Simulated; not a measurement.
# Molecular dynamics, with input and output: C₂H₉ClO₅W (part 1 of 3)

C₂H₉ClO₅W, computed with UKS BLYP-d4/def2-SVP.

The geometry comes from this level: PBE0-D4/def2-TZVP. Figures and captions count atoms from 1; the log counts them from 0 in places.

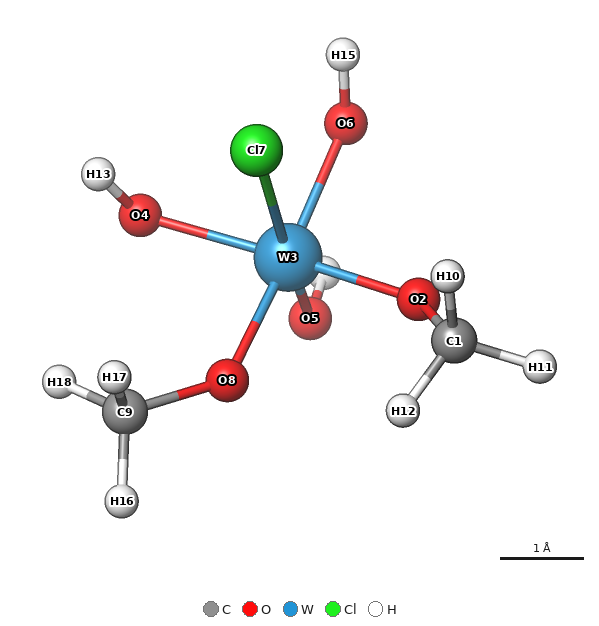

Fig. 1: The structure as given in the input (ball-and-stick view, seen at a tilt; atoms are numbered from 1 in the order of the input). Sticks mark near contacts.

### Input
```yaml
crystal:
  periodic: [false, false, false]
  atoms:
    - {symbol: C, position_ang: [2.545275, -0.050824, -0.198950]}
    - {symbol: O, position_ang: [1.436931, 0.697973, -0.587053]}
    - {symbol: W, position_ang: [-0.389212, 0.746486, -0.273825]}
    - {symbol: O, position_ang: [-2.144881, 0.496177, 0.419530]}
    - {symbol: O, position_ang: [-0.990980, 1.077731, -2.015517]}
    - {symbol: O, position_ang: [-0.442357, 2.627696, 0.015016]}
    - {symbol: Cl, position_ang: [0.219848, 0.636056, 2.088636]}
    - {symbol: O, position_ang: [-0.293843, -1.125955, -0.353055]}
    - {symbol: C, position_ang: [-0.980683, -2.206428, 0.195961]}
    - {symbol: H, position_ang: [2.780029, 0.160792, 0.848356]}
    - {symbol: H, position_ang: [3.394230, 0.220069, -0.830035]}
    - {symbol: H, position_ang: [2.324402, -1.117861, -0.308217]}
    - {symbol: H, position_ang: [-2.289990, 0.356279, 1.357632]}
    - {symbol: H, position_ang: [-1.364372, 1.929048, -2.262833]}
    - {symbol: H, position_ang: [-0.342068, 3.035685, 0.876528]}
    - {symbol: H, position_ang: [-0.813630, -3.088662, -0.426612]}
    - {symbol: H, position_ang: [-0.596570, -2.403869, 1.202561]}
    - {symbol: H, position_ang: [-2.052147, -1.990393, 0.251847]}
basis:
  gaussian: {orbitals: def2-SVP}
magnetization: {spin_polarized: true, initial_magnetization: 0}
hamiltonian: {xc: {name: BLYP}, dispersion: d4}
md: {timestep: 1 fs, n_steps: 50, ensemble: nve, temperature: 1500, initial_velocities: maxwell_boltzmann, seed: 2}
```

Run as:
```bash
dft run in.yaml --threads 4 --pin off --events-out ev --progress --plain --max-ram 46080MiB --backend cuda --devices 0, --max-vram 37GiB
```

### The program's output
```
Functional definition: BLYP
  name "BLYP"
  cite "Becke, Phys. Rev. A 38, 3098 (1988) doi:10.1103/PhysRevA.38.3098"
  cite "Lee, Yang & Parr, Phys. Rev. B 37, 785 (1988) doi:10.1103/PhysRevB.37.785"
  parameter beta = 0.0042
  parameter a = 0.04918
  parameter b = 0.132
  parameter c = 0.2533
  parameter d = 0.349
  exchange = b88_x(beta = beta)
  correlation = lyp_c(a = a, b = b, c = c, d = d)
2055 factors; their error is unknown
mean field evaluation 1: about -26760.0717 eV, gradient 9.3e1 eV
mean field evaluation 2: about -26500.8353 eV, gradient 2.5e2 eV
mean field evaluation 4: about -26788.9743 eV, gradient 3.2e1 eV
mean field evaluation 8: about -26793.3425 eV, gradient 1.7e0 eV
mean field evaluation 16: about -26793.2673 eV, gradient 3.2e-2 eV
mean field -26793.26735300 eV, -984.6344140938 hartree, gradient 9.3e-6 eV, S^2 0.000000; 0 other end points of the search recorded, 0 dependent functions left out
the calculation of the forces begins
reference -26793.26782513 eV, -984.6344314441 hartree; 46, 46 occupied and 147, 147 virtual orbitals, 2055 factors
md step     0: t =     0.00 fs  T =  1500.0 K  F+E_penalty+E_count = -26794.43715759 eV  E_kin = 3.102240 eV  conserved = -26791.33491762 eV  (41 SCF iters)
these checks for a lower state are left out or cut short: starts, cluster_reference, orbital_swaps, neighbouring_geometries, increment
2055 factors; their error is unknown
mean field evaluation 32: about -26792.8627 eV, gradient 2.3e-5 eV
mean field -26792.86270135 eV, -984.6195434201 hartree, gradient 2.3e-5 eV, S^2 0.000000; 0 other end points of the search recorded, 0 dependent functions left out
the calculation of the forces begins
reference -26792.86317270 eV, -984.6195607419 hartree; 46, 46 occupied and 147, 147 virtual orbitals, 2055 factors
md step     1: t =     1.00 fs  T =  1325.5 K  F+E_penalty+E_count = -26794.03841087 eV  E_kin = 2.741315 eV  conserved = -26791.29709603 eV  (38 SCF iters, 37 dispersion substeps)
[... from here on the SCF iterations and repeated set-up lines of each step are left out, up to the last step ...]
md step     2: t =     2.00 fs  T =  1147.8 K  F+E_penalty+E_count = -26793.64367939 eV  E_kin = 2.373735 eV  conserved = -26791.26994443 eV  (37 SCF iters, 37 dispersion substeps)
md step     3: t =     3.00 fs  T =  1118.2 K  F+E_penalty+E_count = -26793.61729227 eV  E_kin = 2.312639 eV  conserved = -26791.30465302 eV  (38 SCF iters, 37 dispersion substeps)
md step     4: t =     4.00 fs  T =  1070.5 K  F+E_penalty+E_count = -26793.52745587 eV  E_kin = 2.213943 eV  conserved = -26791.31351299 eV  (38 SCF iters, 37 dispersion substeps)
md step     5: t =     5.00 fs  T =   917.8 K  F+E_penalty+E_count = -26793.19627074 eV  E_kin = 1.898093 eV  conserved = -26791.29817773 eV  (38 SCF iters, 37 dispersion substeps)
md step     6: t =     6.00 fs  T =   744.9 K  F+E_penalty+E_count = -26792.82328304 eV  E_kin = 1.540577 eV  conserved = -26791.28270610 eV  (38 SCF iters, 37 dispersion substeps)
md step     7: t =     7.00 fs  T =   661.8 K  F+E_penalty+E_count = -26792.64522998 eV  E_kin = 1.368622 eV  conserved = -26791.27660754 eV  (38 SCF iters, 37 dispersion substeps)
md step     8: t =     8.00 fs  T =   702.4 K  F+E_penalty+E_count = -26792.74358758 eV  E_kin = 1.452691 eV  conserved = -26791.29089681 eV  (37 SCF iters, 37 dispersion substeps)
md step     9: t =     9.00 fs  T =   777.6 K  F+E_penalty+E_count = -26792.91426289 eV  E_kin = 1.608154 eV  conserved = -26791.30610877 eV  (37 SCF iters, 37 dispersion substeps)
md step    10: t =    10.00 fs  T =   817.0 K  F+E_penalty+E_count = -26792.97752409 eV  E_kin = 1.689678 eV  conserved = -26791.28784654 eV  (37 SCF iters, 37 dispersion substeps)
md step    11: t =    11.00 fs  T =   897.2 K  F+E_penalty+E_count = -26793.15306731 eV  E_kin = 1.855480 eV  conserved = -26791.29758747 eV  (37 SCF iters, 37 dispersion substeps)
md step    12: t =    12.00 fs  T =   960.8 K  F+E_penalty+E_count = -26793.30971284 eV  E_kin = 1.987187 eV  conserved = -26791.32252571 eV  (37 SCF iters, 37 dispersion substeps)
md step    13: t =    13.00 fs  T =   891.4 K  F+E_penalty+E_count = -26793.13993290 eV  E_kin = 1.843646 eV  conserved = -26791.29628694 eV  (38 SCF iters, 37 dispersion substeps)
md step    14: t =    14.00 fs  T =   813.0 K  F+E_penalty+E_count = -26792.96243097 eV  E_kin = 1.681506 eV  conserved = -26791.28092459 eV  (38 SCF iters, 37 dispersion substeps)
md step    15: t =    15.00 fs  T =   827.6 K  F+E_penalty+E_count = -26793.00405278 eV  E_kin = 1.711628 eV  conserved = -26791.29242429 eV  (38 SCF iters, 37 dispersion substeps)
md step    16: t =    16.00 fs  T =   883.7 K  F+E_penalty+E_count = -26793.12586750 eV  E_kin = 1.827646 eV  conserved = -26791.29822160 eV  (38 SCF iters, 37 dispersion substeps)
md step    17: t =    17.00 fs  T =   913.2 K  F+E_penalty+E_count = -26793.19741036 eV  E_kin = 1.888707 eV  conserved = -26791.30870306 eV  (39 SCF iters, 37 dispersion substeps)
md step    18: t =    18.00 fs  T =   845.3 K  F+E_penalty+E_count = -26793.05785493 eV  E_kin = 1.748260 eV  conserved = -26791.30959508 eV  (39 SCF iters, 37 dispersion substeps)
md step    19: t =    19.00 fs  T =   716.0 K  F+E_penalty+E_count = -26792.75327118 eV  E_kin = 1.480842 eV  conserved = -26791.27242883 eV  (39 SCF iters, 37 dispersion substeps)
md step    20: t =    20.00 fs  T =   724.5 K  F+E_penalty+E_count = -26792.77512435 eV  E_kin = 1.498456 eV  conserved = -26791.27666825 eV  (38 SCF iters, 37 dispersion substeps)
md step    21: t =    21.00 fs  T =   856.8 K  F+E_penalty+E_count = -26793.08056765 eV  E_kin = 1.771918 eV  conserved = -26791.30864995 eV  (44 SCF iters, 37 dispersion substeps)
md step    22: t =    22.00 fs  T =   917.1 K  F+E_penalty+E_count = -26793.21043171 eV  E_kin = 1.896664 eV  conserved = -26791.31376742 eV  (38 SCF iters, 37 dispersion substeps)
md step    23: t =    23.00 fs  T =   844.1 K  F+E_penalty+E_count = -26793.05162499 eV  E_kin = 1.745652 eV  conserved = -26791.30597252 eV  (38 SCF iters, 37 dispersion substeps)
md step    24: t =    24.00 fs  T =   710.0 K  F+E_penalty+E_count = -26792.75236286 eV  E_kin = 1.468358 eV  conserved = -26791.28400491 eV  (40 SCF iters, 37 dispersion substeps)
md step    25: t =    25.00 fs  T =   670.3 K  F+E_penalty+E_count = -26792.65814035 eV  E_kin = 1.386322 eV  conserved = -26791.27181788 eV  (39 SCF iters, 37 dispersion substeps)
md step    26: t =    26.00 fs  T =   777.5 K  F+E_penalty+E_count = -26792.91392322 eV  E_kin = 1.608060 eV  conserved = -26791.30586367 eV  (41 SCF iters, 37 dispersion substeps)
md step    27: t =    27.00 fs  T =   833.1 K  F+E_penalty+E_count = -26793.05039230 eV  E_kin = 1.723018 eV  conserved = -26791.32737398 eV  (40 SCF iters, 37 dispersion substeps)
md step    28: t =    28.00 fs  T =   723.2 K  F+E_penalty+E_count = -26792.78563886 eV  E_kin = 1.495700 eV  conserved = -26791.28993920 eV  (40 SCF iters, 37 dispersion substeps)
md step    29: t =    29.00 fs  T =   625.6 K  F+E_penalty+E_count = -26792.57710359 eV  E_kin = 1.293857 eV  conserved = -26791.28324647 eV  (40 SCF iters, 37 dispersion substeps)
md step    30: t =    30.00 fs  T =   604.0 K  F+E_penalty+E_count = -26792.54692426 eV  E_kin = 1.249218 eV  conserved = -26791.29770614 eV  (40 SCF iters, 37 dispersion substeps)
md step    31: t =    31.00 fs  T =   583.5 K  F+E_penalty+E_count = -26792.49914837 eV  E_kin = 1.206821 eV  conserved = -26791.29232768 eV  (40 SCF iters, 37 dispersion substeps)
md step    32: t =    32.00 fs  T =   570.7 K  F+E_penalty+E_count = -26792.47144337 eV  E_kin = 1.180198 eV  conserved = -26791.29124547 eV  (40 SCF iters, 37 dispersion substeps)
md step    33: t =    33.00 fs  T =   577.0 K  F+E_penalty+E_count = -26792.48795185 eV  E_kin = 1.193372 eV  conserved = -26791.29457969 eV  (40 SCF iters, 37 dispersion substeps)
md step    34: t =    34.00 fs  T =   589.8 K  F+E_penalty+E_count = -26792.51644334 eV  E_kin = 1.219836 eV  conserved = -26791.29660714 eV  (40 SCF iters, 37 dispersion substeps)
md step    35: t =    35.00 fs  T =   591.1 K  F+E_penalty+E_count = -26792.52633114 eV  E_kin = 1.222455 eV  conserved = -26791.30387634 eV  (40 SCF iters, 37 dispersion substeps)
md step    36: t =    36.00 fs  T =   548.4 K  F+E_penalty+E_count = -26792.43616798 eV  E_kin = 1.134238 eV  conserved = -26791.30192979 eV  (41 SCF iters, 37 dispersion substeps)
md step    37: t =    37.00 fs  T =   500.4 K  F+E_penalty+E_count = -26792.31501516 eV  E_kin = 1.034830 eV  conserved = -26791.28018522 eV  (41 SCF iters, 37 dispersion substeps)
md step    38: t =    38.00 fs  T =   553.2 K  F+E_penalty+E_count = -26792.43685366 eV  E_kin = 1.144104 eV  conserved = -26791.29274933 eV  (40 SCF iters, 37 dispersion substeps)
md step    39: t =    39.00 fs  T =   631.6 K  F+E_penalty+E_count = -26792.62175945 eV  E_kin = 1.306239 eV  conserved = -26791.31551997 eV  (41 SCF iters, 37 dispersion substeps)
md step    40: t =    40.00 fs  T =   597.6 K  F+E_penalty+E_count = -26792.53815799 eV  E_kin = 1.235895 eV  conserved = -26791.30226344 eV  (39 SCF iters, 37 dispersion substeps)
md step    41: t =    41.00 fs  T =   505.5 K  F+E_penalty+E_count = -26792.32927420 eV  E_kin = 1.045391 eV  conserved = -26791.28388275 eV  (39 SCF iters, 37 dispersion substeps)
md step    42: t =    42.00 fs  T =   481.8 K  F+E_penalty+E_count = -26792.27069634 eV  E_kin = 0.996385 eV  conserved = -26791.27431144 eV  (40 SCF iters, 37 dispersion substeps)
md step    43: t =    43.00 fs  T =   595.1 K  F+E_penalty+E_count = -26792.51045572 eV  E_kin = 1.230841 eV  conserved = -26791.27961456 eV  (40 SCF iters, 37 dispersion substeps)
md step    44: t =    44.00 fs  T =   794.6 K  F+E_penalty+E_count = -26792.95002417 eV  E_kin = 1.643315 eV  conserved = -26791.30670936 eV  (55 SCF iters, 37 dispersion substeps)
md step    45: t =    45.00 fs  T =   904.0 K  F+E_penalty+E_count = -26793.19715989 eV  E_kin = 1.869622 eV  conserved = -26791.32753781 eV  (39 SCF iters, 37 dispersion substeps)
md step    46: t =    46.00 fs  T =   822.3 K  F+E_penalty+E_count = -26793.00145739 eV  E_kin = 1.700592 eV  conserved = -26791.30086496 eV  (39 SCF iters, 37 dispersion substeps)
md step    47: t =    47.00 fs  T =   725.2 K  F+E_penalty+E_count = -26792.77136032 eV  E_kin = 1.499800 eV  conserved = -26791.27156012 eV  (39 SCF iters, 37 dispersion substeps)
md step    48: t =    48.00 fs  T =   782.5 K  F+E_penalty+E_count = -26792.91235187 eV  E_kin = 1.618276 eV  conserved = -26791.29407540 eV  (38 SCF iters, 37 dispersion substeps)
md step    49: t =    49.00 fs  T =   881.8 K  F+E_penalty+E_count = -26793.13710444 eV  E_kin = 1.823804 eV  conserved = -26791.31330070 eV  (39 SCF iters, 37 dispersion substeps)
these checks for a lower state are left out or cut short: starts, cluster_reference, orbital_swaps, neighbouring_geometries, increment
2055 factors; their error is unknown
mean field -26791.99331779 eV, -984.5875941635 hartree, gradient 1.1e-5 eV, S^2 0.000000; 0 other end points of the search recorded, 0 dependent functions left out
the calculation of the forces begins
reference -26791.99379336 eV, -984.5876116405 hartree; 46, 46 occupied and 147, 147 virtual orbitals, 2055 factors
2055 factors; their error is unknown
mean field evaluation 448: about -26792.0813 eV, gradient 2.3e-1 eV
mean field -26791.99331779 eV, -984.5875941635 hartree, gradient 1.1e-5 eV, S^2 0.000000; 1 other end points of the search recorded, 0 dependent functions left out
the calculation of the forces begins
reference -26791.99379336 eV, -984.5876116405 hartree; 46, 46 occupied and 147, 147 virtual orbitals, 2055 factors
md step    50: t =    50.00 fs  T =   878.4 K  F+E_penalty+E_count = -26793.12724152 eV  E_kin = 1.816690 eV  conserved = -26791.31055105 eV  (43 SCF iters, 37 dispersion substeps)
```

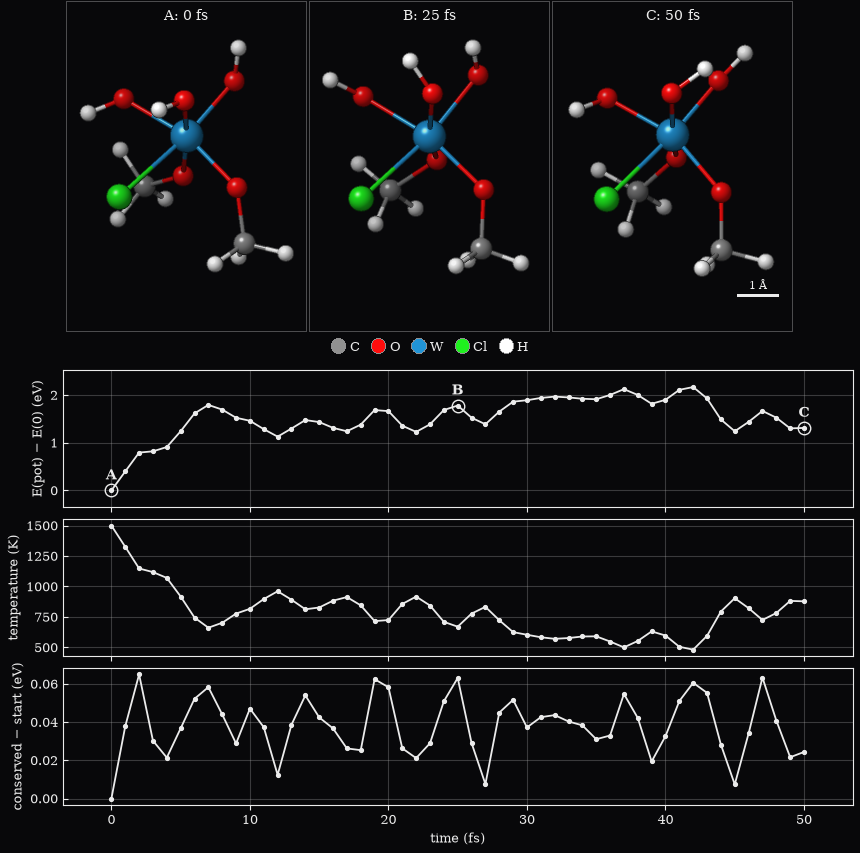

Fig. 2: Frames of the molecular dynamics (ball-and-stick, seen at a tilt) above the curves, on which the letters mark them. The trajectory kept here has 51 frames over 50 fs. The temperature starts at 1500 K, ranges from 482 to 1500 K and averages 667 K over the second half. The potential energy ends 1.310 eV above its first value. The conserved quantity stays within 0.065 eV. After an unweighted best fit of the last frame on the first, the root-mean-square displacement is 0.53 Å, and H15 has moved furthest (1.45 Å).

```
Total energy: -26793.12771709 eV, -984.6292825687 hartree
Atom 0 at     2.595479    -0.075563     0.084397 Å, force     0.427843    -0.091452    -2.468217 eV/Å
Atom 1 at     1.487524     0.580922    -0.520318 Å, force    -0.111838     0.553735     0.584515 eV/Å
Atom 2 at    -0.397562     0.757350    -0.260179 Å, force    -0.000791    -1.917420     1.088248 eV/Å
Atom 3 at    -2.135311     0.554895     0.533436 Å, force     0.281937     0.822755     3.096622 eV/Å
Atom 4 at    -1.020423     1.072677    -1.950639 Å, force    -0.295397     0.390779    -2.402136 eV/Å
Atom 5 at    -0.572439     2.700774    -0.071989 Å, force     0.529841     0.795804    -1.675199 eV/Å
Atom 6 at     0.311620     0.619353     2.103170 Å, force    -0.239941     0.070336    -0.259219 eV/Å
Atom 7 at    -0.631180    -1.160611    -0.777652 Å, force     0.322666     1.092396     1.435099 eV/Å
Atom 8 at    -0.739502    -2.267115     0.132724 Å, force     0.768315    -0.772467    -0.771642 eV/Å
Atom 9 at     3.009348     0.395763     0.978017 Å, force    -0.178443     0.283943     0.461877 eV/Å
Atom 10 at     3.375125    -0.132798    -0.731859 Å, force    -0.036475     0.347458     0.539311 eV/Å
Atom 11 at     2.323662    -1.118237     0.192917 Å, force    -0.213545    -0.835929     0.779834 eV/Å
Atom 12 at    -2.065121     0.911525     1.524013 Å, force    -0.471406    -0.923812    -2.331296 eV/Å
Atom 13 at    -1.094502     1.714459    -2.682051 Å, force    -0.038301    -0.118255     0.088779 eV/Å
Atom 14 at    -0.591766     3.103880    -1.007430 Å, force    -0.025377    -0.216614     1.882665 eV/Å
Atom 15 at    -0.431352    -3.128640    -0.559743 Å, force    -0.822426     0.171509     1.081892 eV/Å
Atom 16 at     0.029896    -2.259700     0.970694 Å, force    -0.453565     0.324805    -0.471573 eV/Å
Atom 17 at    -1.760762    -2.364923     0.625301 Å, force     0.556903     0.022431    -0.659563 eV/Å
Dipole moment:     0.266522     0.096307    -0.494217 e Å
```

Timing: the run behind this (18 atoms in its input) took 97 s of wall time on one NVIDIA H100 GPU, with 4 threads of AMD EPYC 7R13. The host and GPU were shared with other jobs. The program was a development build.
